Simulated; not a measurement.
Run report: Ti2Al6B, single-point calculation

The run: single-point calculation of Ti2Al6B (slab, 9 atoms in the cell). Method and program: DFT, PBE, plane waves, PAW, no spin polarisation.

The structure derives from an entry of the Crystallography Open Database. Figures and captions count atoms from 1; the log counts them from 0 in places.

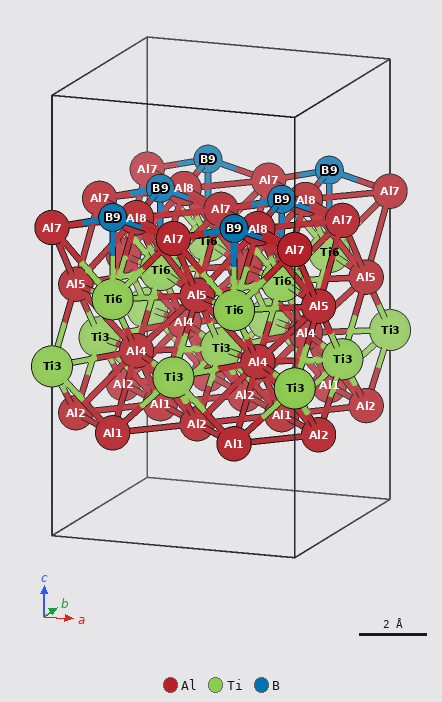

**Figure 1.** The structure (ball-and-stick view of the 2 × 2 repeat of the cell, with the vacuum cut short, seen slightly off an axis; atoms are numbered from 1 in the order of the input). An atom can appear more than once, as a periodic image.

The input
```yaml
crystal:
  lattice:
    - [3.9332707208, 0.0, 0.0]
    - [0.0, 4.0077470558, 0.0]
    - [0.0, 0.0, 25.0747359917]
  atoms:
    - { symbol: Al, position: [0.5, 0.0, 0.33898662] }
    - { symbol: Al, position: [0.0, 0.5, 0.33898662] }
    - { symbol: Ti, position: [0.0, 0.0, 0.4145827911] }
    - { symbol: Al, position: [0.5, 0.5, 0.4227658129] }
    - { symbol: Al, position: [0.0, 0.5, 0.4983633074] }
    - { symbol: Ti, position: [0.5, 0.0, 0.504673923] }
    - { symbol: Al, position: [0.0, 0.0, 0.5868751398] }
    - { symbol: Al, position: [0.5, 0.5, 0.5878544433] }
    - { symbol: B, position: [0.5, 0.0, 0.6062367876] }
basis:
  ecutwfc: 420
kpoints:
  mp_grid: { grid: [5, 5, 1] }
hamiltonian:
  xc: pbe
scf:
  occupations: { method: gaussian, width: 0.1 }
  algorithm: density_mixing
output:
  forces: true
  eigenvalues: true
efield:
  axis: 3
  dipole_correction: true
  ramp_width: 0.04
```

Run on 2 threads of Intel Xeon (Granite Rapids), 144 GiB of memory available, shared host.

Launched with:
```bash
dft run input.yaml --threads 2 --pin off --max-ram 5120MiB --backend cpu --events-out ev --progress --plain --runs-dir out
```

What the program printed
```
Engine: dft, x86_64-unknown-linux-gnu
Pseudopotentials: kind: paw
Pseudopotential: Al, paw, valence charge 3, recommended cutoff 420 eV (normal), Al.paw
Pseudopotential: Ti, paw, valence charge 12, recommended cutoff 420 eV (normal), Ti.paw
Pseudopotential: B, paw, valence charge 3, recommended cutoff 420 eV (normal), B.paw
Functional definition: PBE
  parameter kappa = 0.804
  parameter beta = 0.06672455060314922
  exchange = pbe_x(kappa = kappa, mu = beta*pi^2/3)
  correlation = pbe_c(beta = beta)
Crystal: 9 atoms, lattice volume = 395.267 Å³
Basis set: ecut = 420 eV, 7743 PW (Γ), exchange–correlation on 54×54×360 points (8 copies of the dense FFT grid, shifted against one another)
Bands: 32, of which v1, the nominal top of the filled ones, is band 23 counted from 1 (22 counted from 0)
Symmetry: 4 space group operations
Space group: Pmm2 (ITA 25), of the structure as read, at distance tolerance 7.3e-5 Å
k-points: 9 of 25
Non-local potential: Al, projectors of the file, l = 0: 2, l = 1: 2, l = 2: 1
Non-local potential: Ti, projectors of the file, l = 0: 3, l = 1: 2, l = 2: 3, l = 3: 1
Non-local potential: B, projectors of the file, l = 0: 2, l = 1: 2, l = 2: 1
PAW form: soft (Blöchl's): semilocal exchange-correlation on the pseudo side does not see the compensation charge
PAW one-centre angular grid: Al, 110 points (default); XC on 64 Gauss nodes
PAW one-centre angular grid: Ti, 590 points (default); XC on 64 Gauss nodes
PAW one-centre angular grid: B, 110 points (default); XC on 64 Gauss nodes
Initial density: superposition of atomic densities (neutral atoms: chi_scale 0, normalization atom), corrected by the library's trained network
Initial wavefunctions: pseudopotential atomic-orbital guess
Functional: x = pbe(κ = 0.804, μ = 0.2195149727645171), c = pbe(β = 0.06672455060314922)
SCF iter   1: F=—  HF=-8379.792100 eV  |F-HF|=—  |Δ(HF+E_count)|=         —  Δρ=3.08e-3  dr2=5.05e-1  ethr=1.77e-3  p=-0.091 e·Å  D=-4.15e-2 V/Å  ΔV_dip=1.04 eV  dr2_dipole=1.82e-1  V_vac-E_F(+/−)=5.14/4.10 eV  ⟨swp⟩=10.3  Hψ=1689  notcnv=0
efield: sawtooth ramp at fractional position 0.9526 (placed from the atoms, in the widest stretch of the axis that holds none; the zero of the levels goes with the place), width 0.0400; the density the first Hamiltonian is built on has a dipole p = -0.091 e·Å; the dipole correction subtracts the counter field D = -4.15e-2 V/Å, which shifts the + side's vacuum level by +1.04 eV against the − side's; the planar-averaged density in the ramp window peaks in size at 4.1e-6 e/Å³
preconditioner: auto → LDOS  [metal: Δε(μ)=0.008 eV  Ē_g=5.187 eV  σ=0.100 eV  W_gap=0.04  n_scr=50 (ndim 8)  ℏωp=10.1 eV  f_vac=0.567  D(μ)=5.85/eV (n_scr^D=24)  β→1.0]
SCF iter   2: F=—  HF=-8379.779218 eV  |F-HF|=—  |Δ(HF+E_count)|=   1.29e-2  Δρ=1.40e-3  dr2=1.99e-2  ethr=1.12e-3  p=-0.083 e·Å  D=-3.79e-2 V/Å  ΔV_dip=0.95 eV  dr2_dipole=3.27e-3  V_vac-E_F(+/−)=5.22/4.27 eV  ⟨swp⟩=1.2  Hψ=362  notcnv=0  defer=2
SCF iter   3: F=—  HF=-8379.778528 eV  |F-HF|=—  |Δ(HF+E_count)|=   6.90e-4  Δρ=4.72e-4  dr2=5.83e-3  ethr=4.43e-5  p=-0.080 e·Å  D=-3.67e-2 V/Å  ΔV_dip=0.92 eV  dr2_dipole=1.77e-3  V_vac-E_F(+/−)=5.20/4.28 eV  ⟨swp⟩=2.2  Hψ=419  notcnv=0  defer=3
SCF iter   4: F=—  HF=-8379.778329 eV  |F-HF|=—  |Δ(HF+E_count)|=   1.99e-4  Δρ=1.68e-4  dr2=2.34e-4  ethr=1.30e-5  p=-0.080 e·Å  D=-3.65e-2 V/Å  ΔV_dip=0.91 eV  dr2_dipole=1.77e-5  V_vac-E_F(+/−)=5.21/4.30 eV  ⟨swp⟩=2.7  Hψ=385  notcnv=0  defer=3
SCF iter   5: F=—  HF=-8379.778318 eV  |F-HF|=—  |Δ(HF+E_count)|=   1.11e-5  Δρ=3.61e-5  dr2=1.05e-5  ethr=5.20e-7  p=-0.079 e·Å  D=-3.62e-2 V/Å  ΔV_dip=0.91 eV  dr2_dipole=4.55e-7  V_vac-E_F(+/−)=5.20/4.30 eV  ⟨swp⟩=2.7  Hψ=490  notcnv=0  defer=3
SCF iter   6: F=—  HF=-8379.778439 eV  |F-HF|=—  |Δ(HF+E_count)|=   1.21e-4  Δρ=1.01e-5  dr2=8.47e-7  ethr=2.33e-8  p=-0.079 e·Å  D=-3.62e-2 V/Å  ΔV_dip=0.91 eV  dr2_dipole=1.79e-11  V_vac-E_F(+/−)=5.20/4.30 eV  ⟨swp⟩=2.6  Hψ=463  notcnv=0  defer=3
SCF iter   7: F=-8379.778440 eV  HF=-8379.778440 eV  |F-HF|=3.67e-9  |Δ(HF+E_count)|=   4.98e-7  Δρ=3.64e-6  dr2=6.96e-8  ethr=2.22e-10  p=-0.079 e·Å  D=-3.62e-2 V/Å  ΔV_dip=0.91 eV  dr2_dipole=3.72e-9  V_vac-E_F(+/−)=5.20/4.30 eV  ⟨swp⟩=14.3  Hψ=1567  notcnv=0
SCF 1 converged in 7 iterations: F = -8379.778440 eV  dr2 = 6.96e-8
  greatest PAW one-centre occupation: 0.999 electrons in one spin orbital (limit 2), on the Ti atom at site 5 (counted from 0), in its partial waves of l = 0
```

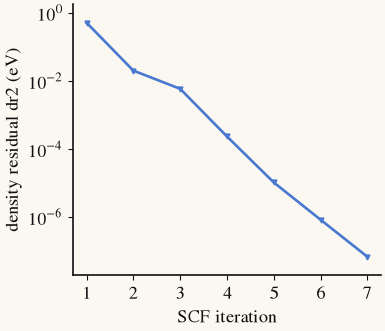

**Figure 2.** Convergence of the self-consistent field: density residual dr2 against the SCF iteration. The residual falls at every step.

```
SCF converged after 7 iterations
Free energy (F): -8379.778440 eV
Harris-Foulkes:  -8379.778440 eV  (|F-HF|=3.67e-9)
Internal energy: -8379.750159 eV  (E = F + TS)
E sigma→0 (E₀):  -8379.764299 eV
Entropy (-TS):   -0.028281 eV (-3.142 meV/atom)
Fermi energy:    0.218848 eV
Dipole field:    D = -0.036248 V/Å  (p = -0.079180 e·Å, saw-weighted, corrected)
Work function:   Φ+ = 5.2033 eV   Φ− = 4.2944 eV
Levels:          The Fermi level and band energies are counted from a zero that moves with the ramp; work functions are not
--- Per-component energies (eV) ---
  E_band       = -717.566582
  E_kinetic    = 727.457256
  E_local      = -26763.291485  (includes V_loc(G=0)·N_el)
  E_nonlocal   = 91.869597
  E_hartree    = 13023.299433
  E_xc         = -462.972787
  E_vxc        = -452.319752  (∫ρ·V_xc dr)
  E_paw        = -4979.242840  (= ΣΔE_a)
  E_vpaw       = -367.810238  (= ΣTr[D̂ρ^β])
  E_aug_tail   = 0.000231  (compensation charges beyond the density's cutoff)
  E_efield     = 0.001435  (sawtooth field / dipole correction)
  E_vefield    = -0.084603  (∫n·V_field dr)
  E_ewald      = 9983.129002
  E_smearing   = -0.028281  (= −TS)
  E_closure    = 0.000000  (closes the sum)
  Σ components = -8379.778440   (vs F -8379.778440, Δ=0.00e0)
--- Forces (eV/Å), atoms counted from 1 ---
  atom   1  Al    -0.00000000     0.00000000    -0.12420579
  atom   2  Al     0.00000000    -0.00000000    -0.17314957
  atom   3  Ti     0.00000000     0.00000000     0.33092148
  atom   4  Al     0.00000000    -0.00000000    -0.06929263
  atom   5  Al     0.00000000     0.00000000     0.02860012
  atom   6  Ti     0.00000000    -0.00000000    -0.00201956
  atom   7  Al    -0.00000000     0.00000000     0.02143616
  atom   8  Al     0.00000000     0.00000000     0.00463864
  atom   9  B     -0.00000000     0.00000000    -0.01697329
  max |Σ_I F_I| component: 4.44e-5 eV/Å
--- Band table (eV; the first three rows and the last of 9) ---
  k-point 0: bands = ["-56.6245", "-56.4915", "-32.9587", "-32.9150", "-32.8833", "-32.8337", "-32.7271", "-32.7241", "-10.1628", "-8.8025", "-6.8894", "-4.5601", "-2.9466", "-2.7916", "-2.2679", "-1.6314", "-1.5363", "-1.1520", "-0.9112", "-0.7033", "-0.4640", "-0.2586", "0.3140", "0.5023", "1.2898", "1.3621", "1.5213", "1.6708", "2.5090", "2.8157", "3.1562", "3.2901"]
  k-point 1: bands = ["-56.6242", "-56.4913", "-32.9643", "-32.9146", "-32.8826", "-32.8392", "-32.7268", "-32.7236", "-9.8452", "-8.4442", "-6.6439", "-4.8115", "-3.9946", "-3.1493", "-2.6098", "-2.3852", "-1.6534", "-0.8533", "-0.7247", "-0.5312", "-0.5130", "-0.1647", "0.5941", "0.6632", "0.9534", "1.1455", "1.7266", "2.0141", "2.3026", "2.8092", "3.3470", "3.4742"]
  k-point 2: bands = ["-56.6239", "-56.4909", "-32.9732", "-32.9139", "-32.8816", "-32.8481", "-32.7262", "-32.7229", "-9.0149", "-7.5203", "-6.8303", "-5.6619", "-5.2389", "-3.6265", "-2.8838", "-2.2239", "-1.8114", "-1.3696", "-0.9720", "-0.6415", "-0.1959", "0.1365", "0.6348", "1.1034", "1.2276", "1.3857", "1.5285", "1.7221", "2.3711", "2.9257", "2.9833", "3.2018"]
  k-point 8: bands = ["-56.6219", "-56.4916", "-32.9691", "-32.9440", "-32.8818", "-32.8481", "-32.7343", "-32.7135", "-7.9544", "-6.2837", "-5.7651", "-5.3952", "-4.6859", "-4.4756", "-4.0932", "-3.2279", "-2.4121", "-2.0914", "-2.0432", "-1.3187", "-0.9879", "-0.3665", "-0.0813", "0.2220", "0.4551", "0.9915", "1.3350", "1.6863", "1.7636", "1.9043", "1.9275", "3.5527"]
```

Summary

```tsv
quantity	value
outcome	converged
electrons treated	45
free energy	−8379.7784 eV
Fermi energy	0.219 eV
gap on the k-point mesh	none (metallic)
largest force (length of the vector)	0.331 eV/Å
wall time	2.9 s (CPU time 5.6 s)
peak memory	0.59 GiB
```

Settings chosen away from the usual ones: kpoints.mp_grid.grid set to [5, 5, 1] (from [7, 7, 1]); scf.algorithm set to density_mixing. These settings are looser than, or depart from, a standard set-up, so the numbers are not reference values for this system.
